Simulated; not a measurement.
**Au: single points about a listed cell**

How do energy, forces, pressure and gap of Au change under random distortions, further strains and shifts, swapped elements, distortions that keep the symmetry? Each case is one self-consistent run.

Computed with an electronic-structure code (DFT PBEsol, scalar-relativistic, plane waves, PAW, unless a step's input says otherwise).

### Step 1. Starting point

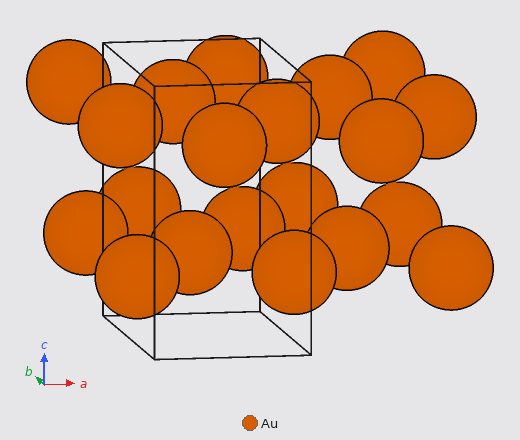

Start, viewed slightly off an axis; gold orange. 2×2×1 cells are drawn. The cell drawn here is the conventional one.

Coordinates:

```cif
data_structure
_symmetry_space_group_name_H-M 'P 1'
_symmetry_Int_Tables_number 1
_cell_length_a 2.9197
_cell_length_b 2.9197
_cell_length_c 4.8932
_cell_angle_alpha 90.000
_cell_angle_beta 90.000
_cell_angle_gamma 122.188
_cell_volume 35.30
loop_
_atom_site_label
_atom_site_type_symbol
_atom_site_fract_x
_atom_site_fract_y
_atom_site_fract_z
_atom_site_occupancy
Au1 Au 0.66533 0.33467 0.25000 1
Au2 Au 0.33467 0.66533 0.75000 1
```

The structure comes from the Materials Project (structure only).

### Step 2. A distortion of lower symmetry

The change: strain xx, yy, zz, yz, xz, xy = +1.4, -2.7, -9.7, -4.2, +0.0, +0.0 %; atoms moved by 0.25 Å root mean square, at most 0.25 Å.

Contents of input.yaml:

```yaml
crystal:
  lattice:
    - [1.4306590246, -2.4867183587, 0.1083971196]
    - [1.4306590246, 2.4867183587, -0.1083971196]
    - [0.0, -0.2075193232, 4.4200490404]
  atoms:
    - { symbol: Au, position: [0.6778429942, 0.3221570058, 0.2006095639] }
    - { symbol: Au, position: [0.3221570058, 0.6778429942, 0.7993904361] }
basis:
  ecutwfc: 420
kpoints:
  mp_grid: { grid: [14, 14, 8] }
hamiltonian:
  xc: pbesol
scf:
  occupations: { method: gaussian, width: 0.1 }
output:
  forces: true
  stress: true
  eigenvalues: true
  populations: true
```

Command:

```console
$ dft run input.yaml --threads 1 --pin off --max-ram 1331MiB --backend cpu --events-out ev --progress --plain --runs-dir out
```

The log of the run (excerpt; [...] marks lines left out):

```text
Warning: RAYON_NUM_THREADS=1 ignored (pool sized by the plan → 1); use --threads N
[...]
Pseudopotentials: kind: paw
Pseudopotential: Au, paw, valence charge 19, recommended cutoff 420 eV (normal), Au.paw
Functional definition: PBEsol
[...]
Crystal: 2 atoms, lattice volume = 31.386 Å³
Basis set: ecut = 420 eV, 621 PW (Γ), exchange–correlation on 40×40×60 points (8 copies of the dense FFT grid, shifted against one another)
Bands: 23, of which v1, the nominal top of the filled ones, is band 19 counted from 1 (18 counted from 0)
Symmetry: 4 space group operations
Space group: C2/m (ITA 12), of the structure as read, at distance tolerance 3.2e-5 Å
k-points: 429 of 1568
[...]
SCF iter   1: F=—  HF=-26012.018524 eV  |F-HF|=—  |Δ(HF+E_count)|=         —  Δρ=7.22e-3  dr2=1.38e-2  ethr=1.77e-3  ⟨swp⟩=4.6  Hψ=37720  notcnv=0
[...]
SCF iter   6: F=-26012.015598 eV  HF=-26012.015598 eV  |F-HF|=4.89e-9  |Δ(HF+E_count)|=   1.65e-7  Δρ=9.58e-6  dr2=2.68e-8  ethr=2.63e-10  ⟨swp⟩=6.0  Hψ=40955  notcnv=0
[...]
SCF converged after 6 iterations
Free energy (F): -26012.015598 eV
[...]
E sigma→0 (E₀):  -26012.014107 eV
Entropy (-TS):   -0.002983 eV (-1.491 meV/atom)
Fermi energy:    22.907725 eV
[...]
--- Forces (eV/Å), atoms counted from 1 ---
  atom   1  Au     0.00000000     1.84318502     9.70876351
  atom   2  Au    -0.00000000    -1.84318502    -9.70876351
[...]
--- Stress (GPa, compression-positive) ---
       60.995462       0.000000       0.000000
        0.000000      30.818693      15.897796
        0.000000      15.897797      77.507425
  P = ⅓ Tr σ = 56.4405 GPa (564.405 kbar)
--- Band table (eV; the first three rows and the last of 429) ---
  k-point 0: bands = ["-83.0701", "-82.9788", "-34.9287", "-34.5738", "-34.3405", "-34.3123", "-34.2451", "-34.2023", "11.8122", "14.1693", "16.5213", "16.7153", "17.0717", "17.1531", "18.6279", "19.0413", "19.6078", "20.4507", "21.6253", "22.7413", "26.2657", "36.4446", "39.4755"]
[...]
--- Löwdin populations: 2 sites ---
  site symbol       q [e]
     0     Au     18.8128
     1     Au     18.8128
  spilling = 0.009851 (of n_electrons = 38.000000)
```

Run time: 19 s. Hardware: 1 thread of an Arm CPU, shared host; peak memory 0.46 GiB.

Per atom:

```tsv
atom	Löwdin electrons
Au1	18.81
Au2	18.81
```

The Löwdin counts miss 0.37 of the 38 electrons, which the atomic orbitals do not span, so they are no charges.

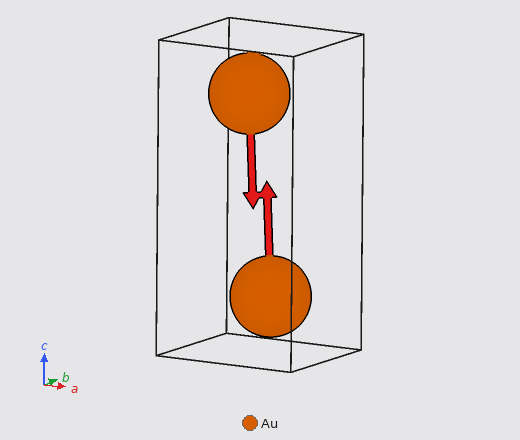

The distorted cell with the forces as red arrows; the longest stands for 9.88 eV/Å.

### Step 3. A distortion that keeps the symmetry

What differs from the listed cell: strain xx, yy, zz, yz, xz, xy = +2.3, -0.9, +1.9, +0.0, +0.0, +0.0 %; atoms moved by 0.25 Å root mean square, at most 0.25 Å.

Contents of input.yaml:

```yaml
crystal:
  lattice:
    - [1.4434172667, -2.5324951192, 0.0]
    - [1.4434172667, 2.5324951192, 0.0]
    - [0.0, 0.0, 4.9856994473]
  atoms:
    - { symbol: Au, position: [0.7142337898, 0.2857662102, 0.25] }
    - { symbol: Au, position: [0.2857662102, 0.7142337898, 0.75] }
basis:
  ecutwfc: 420
kpoints:
  mp_grid: { grid: [16, 16, 10] }
hamiltonian:
  xc: pbesol
scf:
  occupations: { method: gaussian, width: 0.1 }
output:
  forces: true
  stress: true
  eigenvalues: true
```

Command:

```console
$ dft run input.yaml --threads 1 --pin off --max-ram 1331MiB --backend cpu --events-out ev --progress --plain --runs-dir out
```

The log of the run (excerpt; [...] marks lines left out):

```text
Warning: RAYON_NUM_THREADS=1 ignored (pool sized by the plan → 1); use --threads N
[...]
Pseudopotentials: kind: paw
Pseudopotential: Au, paw, valence charge 19, recommended cutoff 420 eV (normal), Au.paw
Functional definition: PBEsol
[...]
Crystal: 2 atoms, lattice volume = 36.450 Å³
Basis set: ecut = 420 eV, 713 PW (Γ), exchange–correlation on 40×40×72 points (8 copies of the dense FFT grid, shifted against one another)
Bands: 23, of which v1, the nominal top of the filled ones, is band 19 counted from 1 (18 counted from 0)
Symmetry: 8 space group operations
Space group: Cmcm (ITA 63), of the structure as read, at distance tolerance 3.3e-5 Å
k-points: 438 of 2560
[...]
SCF iter   1: F=—  HF=-26014.102361 eV  |F-HF|=—  |Δ(HF+E_count)|=         —  Δρ=6.66e-3  dr2=1.59e-2  ethr=1.77e-3  ⟨swp⟩=4.5  Hψ=37446  notcnv=0
[...]
SCF iter   6: F=-26014.098658 eV  HF=-26014.098658 eV  |F-HF|=1.07e-9  |Δ(HF+E_count)|=   7.65e-8  Δρ=5.53e-6  dr2=9.56e-9  ethr=2.63e-10  ⟨swp⟩=4.9  Hψ=36122  notcnv=0
[...]
SCF converged after 6 iterations
Free energy (F): -26014.098658 eV
[...]
E sigma→0 (E₀):  -26014.096593 eV
Entropy (-TS):   -0.004131 eV (-2.065 meV/atom)
Fermi energy:    18.682225 eV
[...]
--- Forces (eV/Å), atoms counted from 1 ---
  atom   1  Au     0.00000000     0.00063032     0.00000000
  atom   2  Au     0.00000000    -0.00063032     0.00000000
[...]
--- Stress (GPa, compression-positive) ---
       -8.707617       0.000000       0.000000
        0.000000      -8.799551       0.000000
        0.000000       0.000000      -7.964155
  P = ⅓ Tr σ = -8.4904 GPa (-84.904 kbar)
--- Band table (eV; the first three rows and the last of 438) ---
  k-point 0: bands = ["-86.6296", "-86.6220", "-38.1017", "-37.9886", "-37.9511", "-37.9369", "-37.9361", "-37.9313", "9.4011", "11.7377", "13.6389", "14.3735", "14.5038", "14.6518", "14.8711", "14.9047", "15.8424", "16.1429", "17.0387", "17.6151", "20.8911", "33.1558", "33.7829"]
[...]
```

Wall time 17 s (1 thread of an Arm CPU, shared host); peak memory 0.5 GiB.

### Step 4. A random distortion, cell strained

Against the listed cell: strain xx, yy, zz, yz, xz, xy = +2.9, +2.6, +3.5, +1.0, -0.3, +0.0 %; atoms moved by 0.03 Å root mean square, at most 0.03 Å.

Contents of input.yaml:

```yaml
crystal:
  lattice:
    - [1.4508070796, -2.6219955625, -0.0298355994]
    - [1.4525962328, 2.6229834795, 0.0212830611]
    - [-0.0148263039, 0.0489316961, 5.0646262731]
  atoms:
    - { symbol: Au, position: [0.6582987144, 0.3317743381, 0.2549742809] }
    - { symbol: Au, position: [0.3417012856, 0.6682256619, 0.7450257191] }
basis:
  ecutwfc: 420
kpoints:
  mp_grid: { grid: [14, 14, 8] }
hamiltonian:
  xc: pbesol
scf:
  occupations: { method: gaussian, width: 0.1 }
output:
  forces: true
  stress: true
  eigenvalues: true
  populations: true
```

Command:

```console
$ dft run input.yaml --threads 1 --pin off --max-ram 1331MiB --backend cpu --events-out ev --progress --plain --runs-dir out
```

The log of the run (excerpt; [...] marks lines left out):

```text
Warning: RAYON_NUM_THREADS=1 ignored (pool sized by the plan → 1); use --threads N
[...]
Pseudopotentials: kind: paw
Pseudopotential: Au, paw, valence charge 19, recommended cutoff 420 eV (normal), Au.paw
Functional definition: PBEsol
[...]
Crystal: 2 atoms, lattice volume = 38.559 Å³
Basis set: ecut = 420 eV, 729 PW (Γ), exchange–correlation on 48×48×72 points (8 copies of the dense FFT grid, shifted against one another)
Bands: 23, of which v1, the nominal top of the filled ones, is band 19 counted from 1 (18 counted from 0)
Symmetry: 2 space group operations
Space group: P-1 (ITA 2), of the structure as read, at distance tolerance 3.4e-5 Å
k-points: 788 of 1568
[...]
SCF iter   1: F=—  HF=-26013.941905 eV  |F-HF|=—  |Δ(HF+E_count)|=         —  Δρ=6.62e-3  dr2=1.65e-2  ethr=1.77e-3  ⟨swp⟩=4.5  Hψ=66994  notcnv=0
[...]
SCF iter   6: F=-26013.938118 eV  HF=-26013.938118 eV  |F-HF|=1.71e-9  |Δ(HF+E_count)|=   4.88e-8  Δρ=5.96e-6  dr2=1.42e-8  ethr=2.63e-10  ⟨swp⟩=4.9  Hψ=64724  notcnv=0
[...]
SCF converged after 6 iterations
Free energy (F): -26013.938118 eV
[...]
E sigma→0 (E₀):  -26013.936494 eV
Entropy (-TS):   -0.003248 eV (-1.624 meV/atom)
Fermi energy:    17.218860 eV
[...]
--- Forces (eV/Å), atoms counted from 1 ---
  atom   1  Au     0.00090612    -0.00238426    -0.14743399
  atom   2  Au    -0.00090612     0.00238426     0.14743399
[...]
--- Stress (GPa, compression-positive) ---
      -14.795903      -0.022179       0.024146
       -0.022179     -14.520232      -0.234142
        0.024146      -0.234142     -14.142153
  P = ⅓ Tr σ = -14.4861 GPa (-144.861 kbar)
--- Band table (eV; the first three rows and the last of 788) ---
[... band rows left out ...]
[...]
--- Löwdin populations: 2 sites ---
  site symbol       q [e]
     0     Au     18.8557
     1     Au     18.8557
  spilling = 0.007596 (of n_electrons = 38.000000)
```

Wall time 40 s (1 thread of an Arm CPU, shared host); peak memory 0.68 GiB.

Site by site:

```tsv
atom	Löwdin electrons
Au1	18.86
Au2	18.86
```

The Löwdin counts miss 0.29 of the 38 electrons, which the atomic orbitals do not span, so they are no charges.

(Continued in part 2 of 2.)
